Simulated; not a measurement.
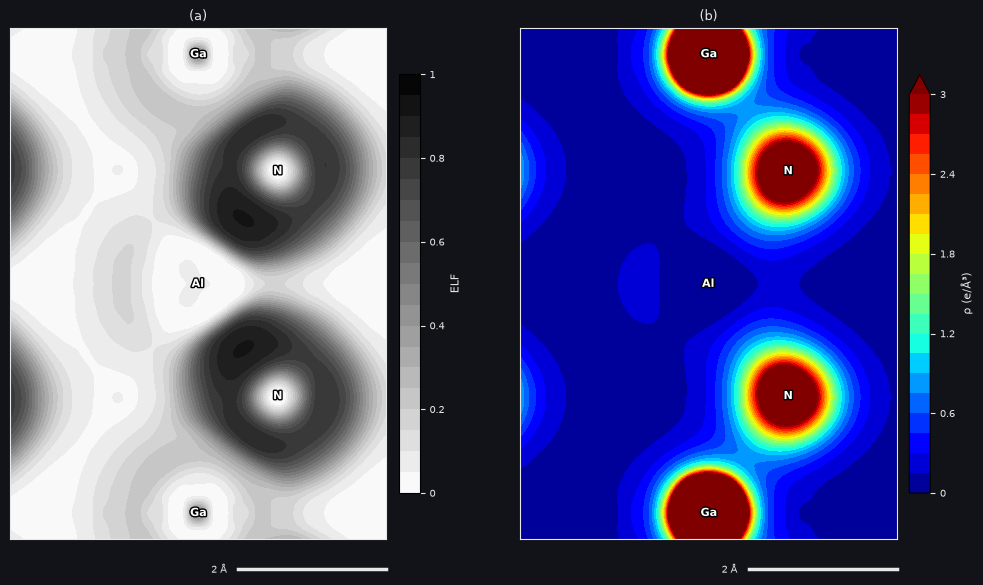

Figure. AlGa3N4. (a) electron localisation function; (b) valence pseudo-density on the (011̄) plane of the conventional cell.

Space group P-43m; a structure from a database of computed crystals, not necessarily the ambient phase; computed pressure about 6 GPa in this cell.

These are results of an electronic-structure code, DFT LDA, scalar-relativistic, plane waves, PAW, not measurements.

```
CELL_PARAMETERS angstrom
4.38629 0.00000 0.00000
0.00000 4.38629 0.00000
0.00000 0.00000 4.38629
ATOMIC_POSITIONS crystal
Al 0.00000 0.00000 0.00000
Ga 0.50000 0.50000 0.00000
Ga 0.50000 0.00000 0.50000
Ga 0.00000 0.50000 0.50000
N 0.75487 0.75487 0.24513
N 0.75487 0.24513 0.75487
N 0.24513 0.75487 0.75487
N 0.24513 0.24513 0.24513
```

Describe what can be read from this map.

Answer. The plane passes through Al, Ga and N nuclei.
Al–N (1.86 Å): the density is about 0.73 e/Å³ at the midpoint; the ELF peaks at about 0.90 between the atoms: a polar covalent bond.
Ga–N (1.91 Å): the density is about 0.8 e/Å³ at the midpoint; the ELF peaks at about 0.85 in the valence shell of N, 0.6 Å from its nucleus, and is about 0.50 at the midpoint.
Between the atoms the lowest density in this plane is 0.03 e/Å³.

Does the calculation give a band gap?

Answer. It is gapped, with a Kohn–Sham gap of 2.8 eV on the k-point mesh (the band edges may lie off the mesh, which would make the gap smaller).

The LDA cell relaxation behind this (8 atoms in its input) took 25 s (wall time) on 2 threads of Arm Neoverse V2, with a peak memory of 0.35 GiB. Launch command: `dft run input.yaml --threads 2 --pin off --max-ram 6144MiB --backend cpu --events-out ev --progress --plain --runs-dir out`. The host was shared with other jobs. The program was a development build.
